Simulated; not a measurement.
# Run report: TiAl, single-point calculation

The run: single-point calculation of TiAl (P1, 8 atoms in the cell). Method and program: DFT PBEsol, scalar-relativistic, plane waves, PAW, no spin polarisation.

The structure derives from a Materials Project entry. It belongs to a series of runs on one base structure; here: all atoms moved at random (sigma 0.1 A a component), cell strained at random (sigma 0.01). Figures and captions count atoms from 1; the log counts them from 0 in places.

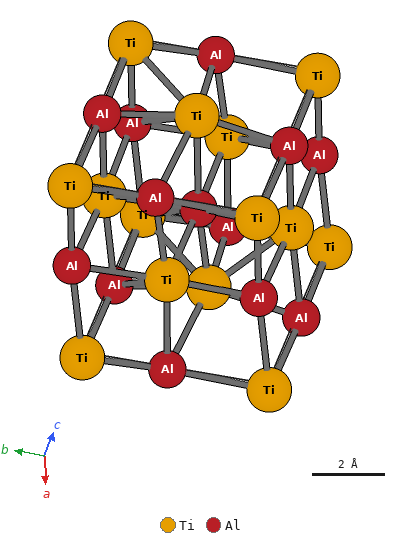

**Figure 1.** The structure (ball-and-stick view of the cell of the calculation, set on other vectors, seen at an oblique angle). An atom can appear more than once, as a periodic image.

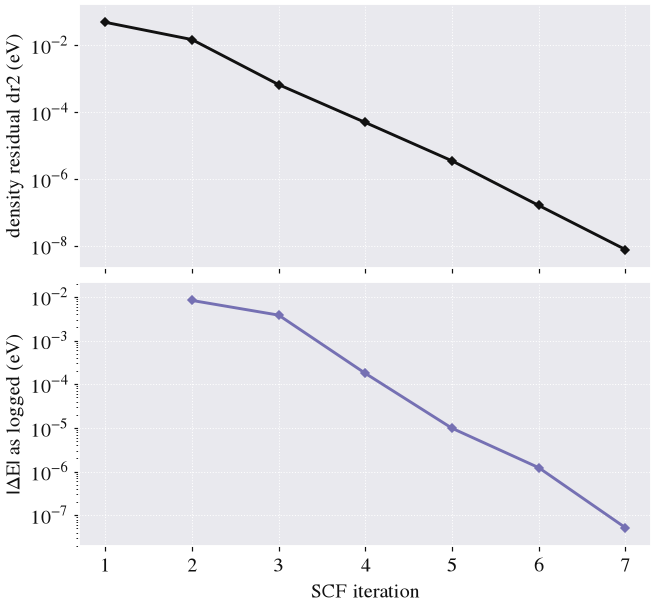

**Figure 2.** Convergence of the self-consistent field: density residual dr2 and size of the energy change against the SCF iteration. The residual falls at every step.

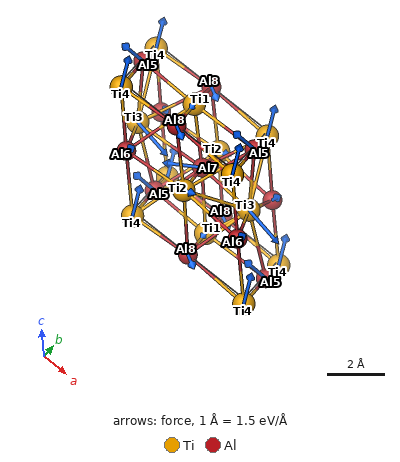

**Figure 3.** Forces on the atoms as blue arrows (ball-and-stick view of the cell of the calculation, set on other vectors, seen at an oblique angle; atoms are numbered from 1 in the order of the input). The largest act on Ti3 (2.47 eV/Å); Al7 (2.43 eV/Å); Ti4 (2.38 eV/Å); Al5 (2.23 eV/Å), among others. The geometry is not a stationary point of this energy.

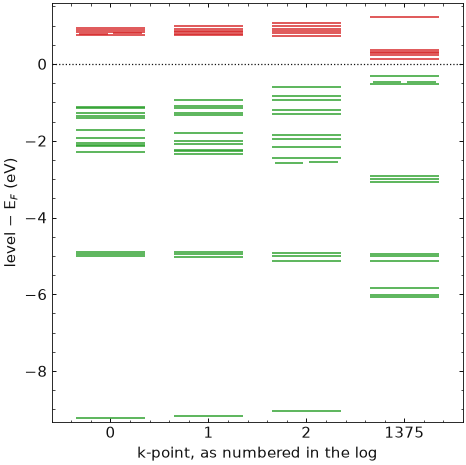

**Figure 4.** Kohn–Sham levels near the Fermi level (dotted) at the few k-points that the log prints; levels within 0.02 eV of each other stand side by side. The system is metallic on the full mesh.

The input and output of the run follow.

The input:
```yaml
crystal:
  lattice:
    - [-3.1463477557, 3.0729507498, 3.1078629682]
    - [3.2007989672, -3.1750009133, 3.2643643432]
    - [3.1383727434, 3.167025901, -3.2099131317]
  atoms:
    - { symbol: Ti, position: [0.0105972045, 0.5087944742, 0.4976386025] }
    - { symbol: Ti, position: [0.4941161464, 0.0038868148, 0.5002584955] }
    - { symbol: Ti, position: [0.5247956392, 0.4742531291, -0.0343701672] }
    - { symbol: Ti, position: [-0.0236071979, -0.0208042874, 0.0129834257] }
    - { symbol: Al, position: [0.5133135991, 0.5416248614, 0.527867084] }
    - { symbol: Al, position: [-0.0290710239, -0.0286221414, 0.4993776174] }
    - { symbol: Al, position: [-0.0076907902, 0.5105541101, -0.0232120162] }
    - { symbol: Al, position: [0.5175464228, 0.0103130391, 0.0194569583] }
basis:
  ecutwfc: 420
kpoints:
  mp_grid: { grid: [14, 14, 14] }
hamiltonian:
  xc: pbesol
scf:
  occupations: { method: gaussian, width: 0.15 }
output:
  forces: true
  stress: true
  eigenvalues: true
```

Run as:
```bash
dft run input.yaml --threads 2 --pin off --max-ram 5120MiB --backend cpu --events-out ev --progress --plain --runs-dir out
```

What the program printed:
```
Engine: dft, x86_64-unknown-linux-gnu
Pseudopotentials: kind: paw
Pseudopotential: Ti, paw, valence charge 12, recommended cutoff 420 eV (normal), Ti.paw
Pseudopotential: Al, paw, valence charge 3, recommended cutoff 420 eV (normal), Al.paw
Functional definition: PBEsol
  exchange = pbesol_x
  correlation = pbesol_c
Crystal: 8 atoms, lattice volume = 125.988 Å³
Basis set: ecut = 420 eV, 2467 PW (Γ), exchange–correlation on 72×80×80 points (8 copies of the dense FFT grid, shifted against one another)
Bands: 38, of which v1, the nominal top of the filled ones, is band 30 counted from 1 (29 counted from 0)
Symmetry: 1 space group operations
Space group: P1 (ITA 1), of the structure as read, at distance tolerance 5.0e-5 Å
k-points: 1376 of 2744 (time reversal used)
Non-local potential: Ti, projectors of the file, l = 0: 3, l = 1: 2, l = 2: 3, l = 3: 1
Non-local potential: Al, projectors of the file, l = 0: 2, l = 1: 2, l = 2: 1
PAW form: soft (Blöchl's): semilocal exchange-correlation on the pseudo side does not see the compensation charge
PAW frozen core: Ti, regenerated for the run's functional, and the local potential with it (the file was generated under x = pbe(κ = 0.804, μ = 0.2195149727645171), c = pbe(β = 0.06672455060314922))
PAW frozen core: Al, regenerated for the run's functional, and the local potential with it (the file was generated under x = pbe(κ = 0.804, μ = 0.2195149727645171), c = pbe(β = 0.06672455060314922))
PAW one-centre angular grid: Ti, 590 points (default); XC on 64 Gauss nodes
PAW one-centre angular grid: Al, 110 points (default); XC on 64 Gauss nodes
Initial density: superposition of atomic densities (neutral atoms: chi_scale 0, normalization atom), corrected by the library's trained network
Initial wavefunctions: pseudopotential atomic-orbital guess
Functional: x = pbesol(κ = 0.804, μ = 0.12345679012345678), c = pbesol(β = 0.046)
SCF iter   1: F=—  HF=-11995.131210 eV  |F-HF|=—  |Δ(HF+E_count)|=         —  Δρ=5.36e-3  dr2=4.83e-2  ethr=1.77e-3  ⟨swp⟩=5.6  Hψ=215163  notcnv=0
preconditioner: auto → Kerker (q_TF=auto, 2.411 Å⁻¹)  [metal: Δε(μ)=0.000 eV  Ē_g=3.804 eV  σ=0.150 eV  W_gap=0.00  n_scr=22 (ndim 8)  ℏωp=17.5 eV  f_vac=0.000  D(μ)=8.67/eV (n_scr^D=86)]
SCF iter   2: F=—  HF=-11995.122946 eV  |F-HF|=—  |Δ(HF+E_count)|=   8.26e-3  Δρ=3.03e-3  dr2=1.47e-2  ethr=8.05e-5  ⟨swp⟩=1.5  Hψ=64376  notcnv=0
SCF iter   3: F=—  HF=-11995.119134 eV  |F-HF|=—  |Δ(HF+E_count)|=   3.81e-3  Δρ=5.66e-4  dr2=6.61e-4  ethr=2.45e-5  ⟨swp⟩=2.0  Hψ=68601  notcnv=0
SCF iter   4: F=—  HF=-11995.118957 eV  |F-HF|=—  |Δ(HF+E_count)|=   1.77e-4  Δρ=2.13e-4  dr2=4.87e-5  ethr=1.10e-6  ⟨swp⟩=2.0  Hψ=71798  notcnv=0
SCF iter   5: F=—  HF=-11995.118947 eV  |F-HF|=—  |Δ(HF+E_count)|=   9.82e-6  Δρ=4.77e-5  dr2=3.47e-6  ethr=8.12e-8  ⟨swp⟩=3.0  Hψ=101303  notcnv=0
SCF iter   6: F=—  HF=-11995.118946 eV  |F-HF|=—  |Δ(HF+E_count)|=   1.23e-6  Δρ=1.16e-5  dr2=1.61e-7  ethr=5.78e-9  ⟨swp⟩=2.0  Hψ=68571  notcnv=0
SCF iter   7: F=-11995.118946 eV  HF=-11995.118946 eV  |F-HF|=4.55e-9  |Δ(HF+E_count)|=   5.20e-8  Δρ=2.71e-6  dr2=7.72e-9  ethr=1.67e-10  ⟨swp⟩=6.9  Hψ=185726  notcnv=0
SCF 1 converged in 7 iterations: F = -11995.118946 eV  dr2 = 7.72e-9
  greatest PAW one-centre occupation: 0.999 electrons in one spin orbital (limit 2), on the Ti atom at site 1 (counted from 0), in its partial waves of l = 0
SCF converged after 7 iterations
Free energy (F): -11995.118946 eV
Harris-Foulkes:  -11995.118946 eV  (|F-HF|=4.55e-9)
Internal energy: -11995.019594 eV  (E = F + TS)
E sigma→0 (E₀):  -11995.069270 eV
Entropy (-TS):   -0.099351 eV (-12.419 meV/atom)
Fermi energy:    11.482238 eV
--- Per-component energies (eV) ---
  E_band       = -634.928656
  E_kinetic    = 1191.977836
  E_local      = -4104.482274  (includes V_loc(G=0)·N_el)
  E_nonlocal   = 84.164907
  E_hartree    = 1751.213455
  E_xc         = -548.414707
  E_vxc        = -607.798446  (∫ρ·V_xc dr)
  E_paw        = -5912.588547  (= ΣΔE_a)
  E_vpaw       = -701.219044  (= ΣTr[D̂ρ^β])
  E_aug_tail   = 0.000451  (compensation charges beyond the density's cutoff)
  E_ewald      = -4457.524809
  E_core_change = 0.634093  (= ΣΔE_core)
  E_smearing   = -0.099351  (= −TS)
  E_closure    = -0.000000  (closes the sum)
  Σ components = -11995.118946   (vs F -11995.118946, Δ=0.00e0)
--- Forces (eV/Å), atoms counted from 1 ---
  atom   1  Ti    -0.31374922    -0.00946472    -0.41366878
  atom   2  Ti     0.48525378    -0.58661383    -0.24785621
  atom   3  Ti     1.76714534    -0.64411841    -1.59379986
  atom   4  Ti     0.67918221     0.65936223     2.17903304
  atom   5  Al    -2.03885328    -0.86936234     0.20433805
  atom   6  Al     0.60545465     0.09387438     0.49733525
  atom   7  Al    -1.28259698     2.03270562     0.37450696
  atom   8  Al     0.09815819    -0.67638327    -0.99988316
  max |Σ_I F_I| component: 5.31e-6 eV/Å
--- Stress (GPa, compression-positive) ---
        3.656637      -1.253858      -2.513987
       -1.253858       2.489834       2.470992
       -2.513987       2.470991       3.202356
  P = ⅓ Tr σ = 3.1163 GPa (31.163 kbar)
--- Band table (eV; the first three rows and the last of 1376) ---
  k-point 0: bands = ["-45.0274", "-44.9654", "-44.9421", "-44.8499", "-21.5013", "-21.4967", "-21.4753", "-21.4683", "-21.4408", "-21.4340", "-21.3302", "-21.3200", "-21.2764", "-21.2351", "-21.1980", "-21.1664", "2.2705", "6.4720", "6.5427", "6.5881", "9.1882", "9.3330", "9.3797", "9.4123", "9.5503", "9.7684", "10.0863", "10.1382", "10.1994", "10.3339", "10.3569", "12.2369", "12.2720", "12.2858", "12.3244", "12.3612", "12.4287", "13.3190"]
  k-point 1: bands = ["-45.0273", "-44.9652", "-44.9424", "-44.8499", "-21.5010", "-21.4951", "-21.4736", "-21.4659", "-21.4397", "-21.4337", "-21.3306", "-21.3214", "-21.2785", "-21.2371", "-21.1987", "-21.1675", "2.3123", "6.4586", "6.5200", "6.5772", "9.1348", "9.2025", "9.2449", "9.3921", "9.4879", "9.6816", "10.1527", "10.2117", "10.3387", "10.3894", "10.5422", "12.2264", "12.2763", "12.3028", "12.3414", "12.3949", "12.4702", "13.2747"]
  k-point 2: bands = ["-45.0271", "-44.9647", "-44.9431", "-44.8500", "-21.5007", "-21.4901", "-21.4689", "-21.4592", "-21.4370", "-21.4325", "-21.3331", "-21.3243", "-21.2844", "-21.2430", "-21.2007", "-21.1708", "2.4368", "6.3540", "6.4811", "6.5594", "8.9126", "8.9280", "9.0363", "9.3156", "9.5297", "9.6360", "10.1860", "10.2762", "10.5476", "10.6547", "10.8755", "12.2106", "12.2828", "12.3521", "12.3862", "12.4649", "12.5598", "13.1222"]
  k-point 1375: bands = ["-45.0262", "-44.9649", "-44.9443", "-44.8490", "-21.5140", "-21.5065", "-21.5015", "-21.4504", "-21.4328", "-21.4254", "-21.3228", "-21.3186", "-21.2668", "-21.2474", "-21.2016", "-21.1666", "5.4042", "5.4580", "5.6567", "6.3499", "6.4789", "6.5216", "8.3970", "8.4821", "8.5744", "10.9625", "11.0006", "11.0200", "11.1585", "11.6032", "11.7055", "11.7808", "11.8018", "11.8588", "12.6976", "13.3810", "13.5147", "13.8181"]
```

Summary:

- outcome: converged
- space group (tolerance 0.01 Å): P1 (1)
- electrons treated: 60
- free energy: −11995.1189 eV
- Fermi energy: 11.482 eV
- gap on the k-point mesh: none (metallic)
- pressure: 3.12 GPa
- largest force (length of the vector): 2.465 eV/Å
- hardware: 2 threads of AMD EPYC (Zen 5), 64 GiB of memory available, shared host
- wall time: 97 s (CPU time 3.2 min)
- peak memory: 4.2 GiB
